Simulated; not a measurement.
# How the atoms sit in LiGa

LiGa (space group Fd3̄m, No. 227), with a = 6.169 Å. This is the relaxed structure, by r²SCAN.

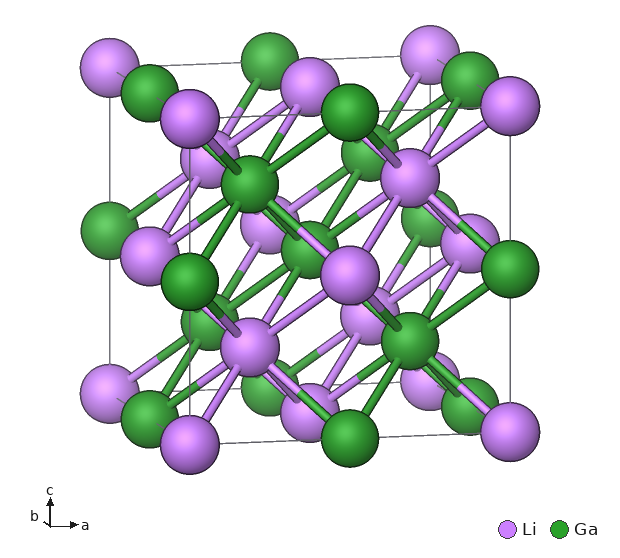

Thin lines mark the conventional cell.

Each Li has four Li and four Ga neighbours, 2.67 Å away, at the corners of a regular cube. Around each Ga lie four Li and four Ga, at the corners of a regular cube, 2.67 Å away.

The conventional cell holds 8 formula units in 234.8 Å³, which makes a density of 4.34 g/cm³. The run says nothing on whether this crystal structure is the stable one.

Cost of the run (cell relaxation, r2SCAN, LiGa, 4 atoms, k-mesh 11×11×11, cutoff 500 eV): 14 s of wall time on 1 thread of Intel Xeon Platinum 8488C (Sapphire Rapids), shared host.
